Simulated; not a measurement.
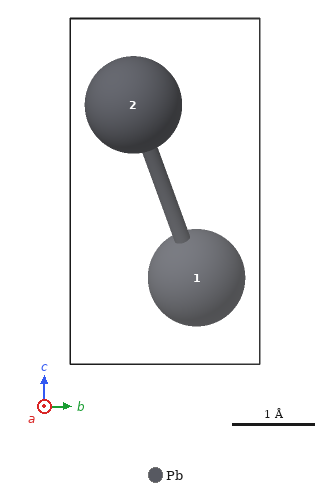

Fig. 1: The starting structure (ball-and-stick view of the cell of the calculation, along the a axis; atoms are numbered from 1 in the order of the input). Near neighbours in the crystal (not all of them lie inside the picture): Pb has 12 Pb at 2.63 to 2.69 Å.

## Pb: geometry relaxation (part 1 of 2)

Pb (P6₃/mmc, 2 atoms in the cell), computed with DFT PBEsol, scalar-relativistic, plane waves, PAW, no spin polarisation.

The structure was made by swapping elements on the sites of another compound; it need not be a known phase. It belongs to a series of runs on one base structure; here: Ru -> Pb on all its sites, cell and atoms relaxed. Figures and captions count atoms from 1; the log counts them from 0 in places.

### Input
```yaml
crystal:
  lattice:
    - [2.6894812015, 0.0, 0.0]
    - [-1.3447406007, 2.3291590435, 0.0]
    - [0.0, 0.0, 4.2519430499]
  atoms:
    - { symbol: Pb, position: [0.3333333333, 0.6666666667, 0.25] }
    - { symbol: Pb, position: [0.6666666667, 0.3333333333, 0.75] }
basis:
  ecutwfc: 420
kpoints:
  mp_grid: { grid: [12, 12, 6] }
hamiltonian:
  xc: pbesol
scf:
  occupations: { method: gaussian, width: 0.1 }
output:
  forces: true
  stress: true
  eigenvalues: true
relax:
  adjacent_minimum: "off"
  f_tol: 0.05
  max_steps: 60
  cell: { stress_tol: 0.5 }
```

Hardware: 1 thread of Intel Xeon (Sapphire Rapids), 64 GiB of memory available, shared host.

Run as:
```bash
dft run input.yaml --threads 1 --pin off --max-ram 2560MiB --backend cpu --events-out ev --progress --plain --runs-dir out
```

### The program's output
```
Engine: dft, x86_64-unknown-linux-gnu
Pseudopotentials: kind: paw
Pseudopotential: Pb, paw, valence charge 14, recommended cutoff 420 eV (normal), Pb.paw
Functional definition: PBEsol
  exchange = pbesol_x
  correlation = pbesol_c
Crystal: 2 atoms, lattice volume = 26.635 Å³
Basis set: ecut = 420 eV, 537 PW (Γ), exchange–correlation on 36×36×60 points (8 copies of the dense FFT grid, shifted against one another)
Bands: 18, of which v1, the nominal top of the filled ones, is band 14 counted from 1 (13 counted from 0)
Symmetry: 24 space group operations
Space group: P63/mmc (ITA 194), of the structure as read, at distance tolerance 3.0e-5 Å
k-points: 76 of 864
Non-local potential: Pb, projectors of the file, l = 0: 2, l = 1: 2, l = 2: 2, l = 3: 2
PAW form: soft (Blöchl's): semilocal exchange-correlation on the pseudo side does not see the compensation charge
PAW frozen core: Pb, regenerated for the run's functional, and the local potential with it (the file was generated under x = pbe(κ = 0.804, μ = 0.2195149727645171), c = pbe(β = 0.06672455060314922))
PAW one-centre angular grid: Pb, 590 points (default); XC on 64 Gauss nodes
Initial density: superposition of atomic densities (neutral atoms: chi_scale 0, normalization atom), corrected by the library's trained network
Initial wavefunctions: pseudopotential atomic-orbital guess
Functional: x = pbesol(κ = 0.804, μ = 0.12345679012345678), c = pbesol(β = 0.046)
SCF iter   1: F=—  HF=-23496.654851 eV  |F-HF|=—  |Δ(HF+E_count)|=         —  Δρ=1.52e-2  dr2=3.37e-2  ethr=1.77e-3  ⟨swp⟩=7.7  Hψ=8509  notcnv=0
preconditioner: auto → none  [metal: Δε(μ)=0.037 eV  Ē_g=21.660 eV  σ=0.100 eV  W_gap=0.20  n_scr=8 (ndim 8)  ℏωp=38.1 eV  f_vac=0.000  D(μ)=0.68/eV (n_scr^D=2)  sad-step TF]
SCF iter   2: F=—  HF=-23496.647806 eV  |F-HF|=—  |Δ(HF+E_count)|=   7.04e-3  Δρ=8.76e-3  dr2=1.15e-2  ethr=1.20e-4  ⟨swp⟩=2.5  Hψ=2764  notcnv=0  defer=4
SCF iter   3: F=—  HF=-23496.643399 eV  |F-HF|=—  |Δ(HF+E_count)|=   4.41e-3  Δρ=1.43e-3  dr2=3.33e-4  ethr=4.11e-5  ⟨swp⟩=2.3  Hψ=2568  notcnv=0  defer=3
SCF iter   4: F=—  HF=-23496.643534 eV  |F-HF|=—  |Δ(HF+E_count)|=   1.35e-4  Δρ=6.15e-4  dr2=7.66e-5  ethr=1.19e-6  ⟨swp⟩=3.7  Hψ=3306  notcnv=0  defer=3
SCF iter   5: F=—  HF=-23496.643502 eV  |F-HF|=—  |Δ(HF+E_count)|=   3.22e-5  Δρ=1.98e-4  dr2=7.83e-6  ethr=2.73e-7  ⟨swp⟩=2.9  Hψ=2655  notcnv=0  defer=3
SCF iter   6: F=—  HF=-23496.643499 eV  |F-HF|=—  |Δ(HF+E_count)|=   2.76e-6  Δρ=3.56e-5  dr2=2.48e-7  ethr=2.79e-8  ⟨swp⟩=2.6  Hψ=2667  notcnv=0  defer=3
SCF iter   7: F=-23496.643499 eV  HF=-23496.643499 eV  |F-HF|=4.05e-9  |Δ(HF+E_count)|=   4.33e-8  Δρ=4.87e-6  dr2=4.57e-9  ethr=3.57e-10  ⟨swp⟩=12.9  Hψ=11069  notcnv=0
SCF 1 converged in 7 iterations: F = -23496.643499 eV  dr2 = 4.57e-9
  greatest PAW one-centre occupation: 0.980 electrons in one spin orbital (limit 2), on the Pb atom at site 1 (counted from 0), in its partial waves of l = 2
relax step   1: F+E_penalty+E_count = -23496.64349928 eV  Δ(F+E_penalty+E_count) = +0.000e0 eV  max|allowed force component| = 2.035e-16 eV/Å  Δτ_max = 0.0000 Å  P = +284.338 GPa  Ω = 26.635 Å³  (7 SCF iters, dr2 threshold 1.00e-7 eV, accepted)
Crystal: 2 atoms, lattice volume = 30.477 Å³
Basis set: ecut = 420 eV, 603 PW (Γ), exchange–correlation on 36×36×60 points (8 copies of the dense FFT grid, shifted against one another)
Initial density: handed on by an earlier stage of this run
Initial wavefunctions: those handed on with the density
iter 1 solved again at ethr=3.76e-5 eV; its pass at ethr=3.10e-3 eV (dr2=1.05e-2 eV) is discarded
SCF iter   1: F=—  HF=-23501.949594 eV  |F-HF|=—  |Δ(HF+E_count)|=         —  Δρ=6.98e-3  dr2=1.12e-2  ethr=3.76e-5  ⟨swp⟩=2.2  Hψ=11434  notcnv=0
preconditioner: auto → none  [metal: Δε(μ)=0.039 eV  Ē_g=20.762 eV  σ=0.100 eV  W_gap=0.21  n_scr=8 (ndim 8)  ℏωp=35.6 eV  f_vac=0.000  D(μ)=0.39/eV (n_scr^D=2)]
SCF iter   2: F=—  HF=-23501.947358 eV  |F-HF|=—  |Δ(HF+E_count)|=   2.24e-3  Δρ=3.14e-3  dr2=1.14e-3  ethr=3.76e-5  ⟨swp⟩=2.8  Hψ=2549  notcnv=0
SCF iter   3: F=—  HF=-23501.947711 eV  |F-HF|=—  |Δ(HF+E_count)|=   3.53e-4  Δρ=8.49e-4  dr2=8.18e-5  ethr=4.06e-6  ⟨swp⟩=2.5  Hψ=2072  notcnv=0
SCF iter   4: F=—  HF=-23501.947788 eV  |F-HF|=—  |Δ(HF+E_count)|=   7.69e-5  Δρ=8.56e-5  dr2=1.35e-6  ethr=2.92e-7  ⟨swp⟩=2.5  Hψ=2536  notcnv=0
SCF iter   5: F=-23501.947788 eV  HF=-23501.947788 eV  |F-HF|=7.08e-9  |Δ(HF+E_count)|=   2.61e-8  Δρ=6.10e-6  dr2=8.59e-9  ethr=7.14e-10  ⟨swp⟩=9.7  Hψ=8977  notcnv=0
SCF 2 converged in 5 iterations: F = -23501.947788 eV  dr2 = 8.59e-9
  greatest PAW one-centre occupation: 0.978 electrons in one spin orbital (limit 2), on the Pb atom at site 1 (counted from 0), in its partial waves of l = 2
relax step   2: F+E_penalty+E_count = -23501.94778767 eV  Δ(F+E_penalty+E_count) = -5.304e0 eV  max|allowed force component| = 1.480e-16 eV/Å  Δτ_max = 0.0000 Å  P = +168.805 GPa  Ω = 30.477 Å³  energy of the carried Pulay correction = -2.012e-3 eV  (5 SCF iters, dr2 threshold 2.00e-7 eV, accepted)
Crystal: 2 atoms, lattice volume = 34.822 Å³
Basis set: ecut = 420 eV, 687 PW (Γ), exchange–correlation on 36×36×60 points (8 copies of the dense FFT grid, shifted against one another)
iter 1 solved again at ethr=3.30e-5 eV; its pass at ethr=3.10e-3 eV (dr2=9.23e-3 eV) is discarded
SCF iter   1: F=—  HF=-23505.452384 eV  |F-HF|=—  |Δ(HF+E_count)|=         —  Δρ=5.82e-3  dr2=9.68e-3  ethr=3.30e-5  ⟨swp⟩=1.9  Hψ=10724  notcnv=0
preconditioner: auto → none  [metal: Δε(μ)=0.031 eV  Ē_g=19.801 eV  σ=0.100 eV  W_gap=0.17  n_scr=8 (ndim 8)  ℏωp=33.3 eV  f_vac=0.000  D(μ)=0.48/eV (n_scr^D=2)]
SCF iter   2: F=—  HF=-23505.450490 eV  |F-HF|=—  |Δ(HF+E_count)|=   1.89e-3  Δρ=2.62e-3  dr2=9.35e-4  ethr=3.30e-5  ⟨swp⟩=2.7  Hψ=2552  notcnv=0
SCF iter   3: F=—  HF=-23505.450816 eV  |F-HF|=—  |Δ(HF+E_count)|=   3.27e-4  Δρ=7.99e-4  dr2=8.20e-5  ethr=3.34e-6  ⟨swp⟩=2.0  Hψ=1793  notcnv=0
SCF iter   4: F=—  HF=-23505.450881 eV  |F-HF|=—  |Δ(HF+E_count)|=   6.49e-5  Δρ=5.46e-5  dr2=7.21e-7  ethr=2.93e-7  ⟨swp⟩=2.6  Hψ=2164  notcnv=0
SCF iter   5: F=-23505.450881 eV  HF=-23505.450881 eV  |F-HF|=9.71e-10  |Δ(HF+E_count)|=   1.41e-7  Δρ=2.84e-6  dr2=1.97e-9  ethr=7.14e-10  ⟨swp⟩=8.3  Hψ=7603  notcnv=0
SCF 3 converged in 5 iterations: F = -23505.450881 eV  dr2 = 1.97e-9
relax step   3: F+E_penalty+E_count = -23505.45088120 eV  Δ(F+E_penalty+E_count) = -3.503e0 eV  max|allowed force component| = 2.128e-16 eV/Å  Δτ_max = 0.0000 Å  P = +96.557 GPa  Ω = 34.822 Å³  energy of the carried Pulay correction = -3.859e-3 eV  (5 SCF iters, dr2 threshold 2.00e-7 eV, accepted)
Crystal: 2 atoms, lattice volume = 39.508 Å³
Basis set: ecut = 420 eV, 761 PW (Γ), exchange–correlation on 36×36×60 points (8 copies of the dense FFT grid, shifted against one another)
iter 1 solved again at ethr=2.48e-5 eV; its pass at ethr=3.10e-3 eV (dr2=6.94e-3 eV) is discarded
SCF iter   1: F=—  HF=-23507.579117 eV  |F-HF|=—  |Δ(HF+E_count)|=         —  Δρ=4.95e-3  dr2=7.23e-3  ethr=2.48e-5  ⟨swp⟩=1.9  Hψ=9988  notcnv=0
preconditioner: auto → none  [metal: Δε(μ)=0.053 eV  Ē_g=18.963 eV  σ=0.100 eV  W_gap=0.29  n_scr=8 (ndim 8)  ℏωp=31.3 eV  f_vac=0.000  D(μ)=1.26/eV (n_scr^D=8)]
SCF iter   2: F=—  HF=-23507.577953 eV  |F-HF|=—  |Δ(HF+E_count)|=   1.16e-3  Δρ=2.45e-3  dr2=8.93e-4  ethr=2.48e-5  ⟨swp⟩=2.7  Hψ=2534  notcnv=0
SCF iter   3: F=—  HF=-23507.578228 eV  |F-HF|=—  |Δ(HF+E_count)|=   2.75e-4  Δρ=6.31e-4  dr2=6.17e-5  ethr=3.19e-6  ⟨swp⟩=1.3  Hψ=1440  notcnv=0
SCF iter   4: F=—  HF=-23507.578303 eV  |F-HF|=—  |Δ(HF+E_count)|=   7.44e-5  Δρ=3.25e-5  dr2=3.36e-7  ethr=2.20e-7  ⟨swp⟩=2.8  Hψ=2382  notcnv=0
SCF iter   5: F=-23507.578303 eV  HF=-23507.578303 eV  |F-HF|=5.93e-10  |Δ(HF+E_count)|=   7.81e-8  Δρ=1.65e-6  dr2=7.84e-10  ethr=7.14e-10  ⟨swp⟩=7.5  Hψ=6988  notcnv=0
SCF 4 converged in 5 iterations: F = -23507.578303 eV  dr2 = 7.84e-10
relax step   4: F+E_penalty+E_count = -23507.57830263 eV  Δ(F+E_penalty+E_count) = -2.127e0 eV  max|allowed force component| = 1.850e-16 eV/Å  Δτ_max = 0.0000 Å  P = +52.931 GPa  Ω = 39.508 Å³  energy of the carried Pulay correction = -5.486e-3 eV  (5 SCF iters, dr2 threshold 2.00e-7 eV, accepted)
Crystal: 2 atoms, lattice volume = 44.447 Å³
Basis set: ecut = 420 eV, 857 PW (Γ), exchange–correlation on 36×36×60 points (8 copies of the dense FFT grid, shifted against one another)
iter 1 solved again at ethr=1.53e-5 eV; its pass at ethr=3.10e-3 eV (dr2=4.28e-3 eV) is discarded
SCF iter   1: F=—  HF=-23508.749265 eV  |F-HF|=—  |Δ(HF+E_count)|=         —  Δρ=4.51e-3  dr2=4.96e-3  ethr=1.53e-5  ⟨swp⟩=2.4  Hψ=9731  notcnv=0
preconditioner: auto → Kerker (q_TF=auto, 2.526 Å⁻¹)  [metal: Δε(μ)=0.045 eV  Ē_g=18.265 eV  σ=0.100 eV  W_gap=0.25  n_scr=10 (ndim 8)  ℏωp=29.5 eV  f_vac=0.000  D(μ)=1.09/eV (n_scr^D=2)]
SCF iter   2: F=—  HF=-23508.749070 eV  |F-HF|=—  |Δ(HF+E_count)|=   1.94e-4  Δρ=2.79e-3  dr2=1.94e-3  ethr=1.53e-5  ⟨swp⟩=1.0  Hψ=1370  notcnv=0
SCF iter   3: F=—  HF=-23508.748818 eV  |F-HF|=—  |Δ(HF+E_count)|=   2.52e-4  Δρ=2.32e-4  dr2=9.04e-6  ethr=6.95e-6  ⟨swp⟩=2.3  Hψ=2412  notcnv=0
SCF iter   4: F=—  HF=-23508.748945 eV  |F-HF|=—  |Δ(HF+E_count)|=   1.27e-4  Δρ=3.12e-5  dr2=2.93e-7  ethr=3.23e-8  ⟨swp⟩=2.6  Hψ=2376  notcnv=0
SCF iter   5: F=-23508.748946 eV  HF=-23508.748946 eV  |F-HF|=1.71e-9  |Δ(HF+E_count)|=   1.19e-7  Δρ=7.29e-6  dr2=1.61e-8  ethr=7.14e-10  ⟨swp⟩=7.0  Hψ=6357  notcnv=0
SCF 5 converged in 5 iterations: F = -23508.748946 eV  dr2 = 1.61e-8
relax step   5: F+E_penalty+E_count = -23508.74894553 eV  Δ(F+E_penalty+E_count) = -1.171e0 eV  max|allowed force component| = 9.714e-17 eV/Å  Δτ_max = 0.0000 Å  P = +24.816 GPa  Ω = 44.447 Å³  energy of the carried Pulay correction = -6.899e-3 eV  (5 SCF iters, dr2 threshold 2.00e-7 eV, accepted)
Crystal: 2 atoms, lattice volume = 49.506 Å³
Basis set: ecut = 420 eV, 989 PW (Γ), exchange–correlation on 36×36×60 points (8 copies of the dense FFT grid, shifted against one another)
iter 1 solved again at ethr=1.09e-5 eV; its pass at ethr=3.10e-3 eV (dr2=3.05e-3 eV) is discarded
SCF iter   1: F=—  HF=-23509.190927 eV  |F-HF|=—  |Δ(HF+E_count)|=         —  Δρ=4.51e-3  dr2=3.36e-3  ethr=1.09e-5  ⟨swp⟩=2.8  Hψ=9598  notcnv=0
preconditioner: auto → Kerker (q_TF=auto, 2.481 Å⁻¹)  [metal: Δε(μ)=0.057 eV  Ē_g=17.705 eV  σ=0.100 eV  W_gap=0.31  n_scr=10 (ndim 8)  ℏωp=27.9 eV  f_vac=0.000  D(μ)=1.18/eV (n_scr^D=2)]
SCF iter   2: F=—  HF=-23509.190820 eV  |F-HF|=—  |Δ(HF+E_count)|=   1.06e-4  Δρ=2.62e-3  dr2=1.29e-3  ethr=1.09e-5  ⟨swp⟩=1.1  Hψ=1377  notcnv=0
SCF iter   3: F=—  HF=-23509.190654 eV  |F-HF|=—  |Δ(HF+E_count)|=   1.66e-4  Δρ=2.33e-4  dr2=2.20e-5  ethr=4.62e-6  ⟨swp⟩=1.9  Hψ=1541  notcnv=0
SCF iter   4: F=—  HF=-23509.190596 eV  |F-HF|=—  |Δ(HF+E_count)|=   5.83e-5  Δρ=5.34e-5  dr2=8.22e-7  ethr=7.84e-8  ⟨swp⟩=2.4  Hψ=2110  notcnv=0
SCF iter   5: F=-23509.190596 eV  HF=-23509.190596 eV  |F-HF|=1.27e-9  |Δ(HF+E_count)|=   3.78e-7  Δρ=6.53e-6  dr2=1.43e-8  ethr=7.14e-10  ⟨swp⟩=6.6  Hψ=6516  notcnv=0
SCF 6 converged in 5 iterations: F = -23509.190596 eV  dr2 = 1.43e-8
  greatest PAW one-centre occupation: 0.984 electrons in one spin orbital (limit 2), on the Pb atom at site 1 (counted from 0), in its partial waves of l = 2
relax step   6: F+E_penalty+E_count = -23509.19059639 eV  Δ(F+E_penalty+E_count) = -4.417e-1 eV  max|allowed force component| = 9.252e-17 eV/Å  Δτ_max = 0.0000 Å  P = +3.939 GPa  Ω = 49.506 Å³  energy of the carried Pulay correction = -8.109e-3 eV  (5 SCF iters, dr2 threshold 2.00e-7 eV, accepted)
Crystal: 2 atoms, lattice volume = 50.592 Å³
iter 1 solved again at ethr=5.39e-7 eV; its pass at ethr=3.10e-3 eV (dr2=1.51e-4 eV) is discarded
SCF iter   1: F=—  HF=-23509.203819 eV  |F-HF|=—  |Δ(HF+E_count)|=         —  Δρ=1.10e-3  dr2=1.78e-4  ethr=5.39e-7  ⟨swp⟩=3.7  Hψ=9205  notcnv=0
preconditioner: auto → Kerker (q_TF=auto, 2.472 Å⁻¹)  [metal: Δε(μ)=0.056 eV  Ē_g=17.590 eV  σ=0.100 eV  W_gap=0.31  n_scr=10 (ndim 8)  ℏωp=27.6 eV  f_vac=0.000  D(μ)=1.25/eV (n_scr^D=2)]
SCF iter   2: F=—  HF=-23509.203670 eV  |F-HF|=—  |Δ(HF+E_count)|=   1.48e-4  Δρ=6.18e-4  dr2=6.06e-5  ethr=5.39e-7  ⟨swp⟩=1.0  Hψ=1369  notcnv=0
SCF iter   3: F=—  HF=-23509.203662 eV  |F-HF|=—  |Δ(HF+E_count)|=   8.43e-6  Δρ=6.59e-5  dr2=1.65e-6  ethr=2.16e-7  ⟨swp⟩=1.7  Hψ=1557  notcnv=0
SCF iter   4: F=-23509.203661 eV  HF=-23509.203661 eV  |F-HF|=3.80e-9  |Δ(HF+E_count)|=   5.11e-7  Δρ=8.87e-6  dr2=2.81e-8  ethr=7.14e-10  ⟨swp⟩=6.9  Hψ=6559  notcnv=0
SCF 7 converged in 4 iterations: F = -23509.203661 eV  dr2 = 2.81e-8
  greatest PAW one-centre occupation: 0.985 electrons in one spin orbital (limit 2), on the Pb atom at site 1 (counted from 0), in its partial waves of l = 2
relax step   7: F+E_penalty+E_count = -23509.20366148 eV  Δ(F+E_penalty+E_count) = -1.307e-2 eV  max|allowed force component| = 8.327e-17 eV/Å  Δτ_max = 0.0000 Å  P = +0.005 GPa  Ω = 50.592 Å³  energy of the carried Pulay correction = -8.343e-3 eV  (4 SCF iters, dr2 threshold 2.00e-7 eV, accepted)
Basis set: ecut = 420 eV, 989 PW (Γ), exchange–correlation on 48×48×72 points (8 copies of the dense FFT grid, shifted against one another)
Initial wavefunctions: pseudopotential atomic-orbital guess (no wavefunctions were taken with the density)
iter 1 solved again at ethr=5.46e-5 eV; its pass at ethr=3.10e-3 eV (dr2=1.53e-2 eV) is discarded
SCF iter   1: F=—  HF=-23509.594878 eV  |F-HF|=—  |Δ(HF+E_count)|=         —  Δρ=8.44e-3  dr2=1.40e-2  ethr=5.46e-5  ⟨swp⟩=1.2  Hψ=8717  notcnv=0
preconditioner: auto → Kerker (q_TF=auto, 2.472 Å⁻¹)  [metal: Δε(μ)=0.051 eV  Ē_g=17.579 eV  σ=0.100 eV  W_gap=0.28  n_scr=10 (ndim 8)  ℏωp=27.6 eV  f_vac=0.000  D(μ)=1.26/eV (n_scr^D=2)]
SCF iter   2: F=—  HF=-23509.590793 eV  |F-HF|=—  |Δ(HF+E_count)|=   4.08e-3  Δρ=4.02e-3  dr2=2.72e-3  ethr=5.00e-5  ⟨swp⟩=2.0  Hψ=2333  notcnv=0
SCF iter   3: F=—  HF=-23509.590074 eV  |F-HF|=—  |Δ(HF+E_count)|=   7.20e-4  Δρ=4.97e-4  dr2=4.25e-5  ethr=9.72e-6  ⟨swp⟩=2.0  Hψ=2264  notcnv=0
SCF iter   4: F=—  HF=-23509.590104 eV  |F-HF|=—  |Δ(HF+E_count)|=   3.01e-5  Δρ=6.03e-5  dr2=1.56e-6  ethr=1.52e-7  ⟨swp⟩=2.0  Hψ=1676  notcnv=0
SCF iter   5: F=—  HF=-23509.590104 eV  |F-HF|=—  |Δ(HF+E_count)|=   4.09e-7  Δρ=1.43e-5  dr2=4.39e-8  ethr=5.58e-9  ⟨swp⟩=2.0  Hψ=2421  notcnv=0
SCF iter   6: F=—  HF=-23509.590104 eV  |F-HF|=—  |Δ(HF+E_count)|=   2.36e-8  Δρ=3.83e-6  dr2=4.15e-9  ethr=7.14e-12  ⟨swp⟩=6.2  Hψ=6364  notcnv=0
SCF iter   7: F=-23509.590104 eV  HF=-23509.590104 eV  |F-HF|=7.28e-11  |Δ(HF+E_count)|=  3.71e-10  Δρ=5.89e-7  dr2=1.93e-10  ethr=7.14e-12  ⟨swp⟩=4.0  Hψ=4811  notcnv=0
SCF 8 converged in 7 iterations: F = -23509.590104 eV  dr2 = 1.93e-10
relax step   8: F+E_penalty+E_count = -23509.59010412 eV  Δ(F+E_penalty+E_count) = -3.864e-1 eV  max|allowed force component| = 3.701e-17 eV/Å  Δτ_max = 0.0000 Å  P = +11.644 GPa  Ω = 50.592 Å³  stress off target by 1.29e1 GPa  SCF on the basis re-selected at this cell (its energy is not comparable with the rows above)  (7 SCF iters)
basis re-selected at this cell: Δ(F+E_penalty+E_count) = -3.864e-1 eV, ΔP = +11.639 GPa vs the last step (what re-selecting the basis moved, of the pressure what is left beyond the Pulay correction that the steps carried, after the strain that the cell walked since its last selection, with what the two solves' SCF thresholds leave and, on support functions, any second-order correction that the steps lacked; it is no measure of the basis error at this ecutwfc). The dense FFT grid was sized anew with the basis: this SCF ran on 24×24×36 points, the steps before it on 18×18×30, so part of this shift can come from that change (see relax.cell in the input reference). This SCF's stress stands 1.29e1 GPa from its target on what of the cell is left free (relax.cell.stress_tol is 5.00e-1 GPa) and its largest allowed force component is 3.70e-17 eV/Å (relax.f_tol is 5.00e-2 eV/Å): not within both, so this SCF does not close the relaxation
Crystal: 2 atoms, lattice volume = 53.945 Å³
Basis set: ecut = 420 eV, 1087 PW (Γ), exchange–correlation on 48×48×72 points (8 copies of the dense FFT grid, shifted against one another)
iter 1 solved again at ethr=1.79e-6 eV; its pass at ethr=3.10e-3 eV (dr2=5.01e-4 eV) is discarded
```

Run time: the PBEsol cell relaxation behind this (2 atoms in its input) needed 27 s of wall time on one thread of Intel Xeon Platinum 8488C (Sapphire Rapids). The machine was shared, so the time is rough. The program was a development build.
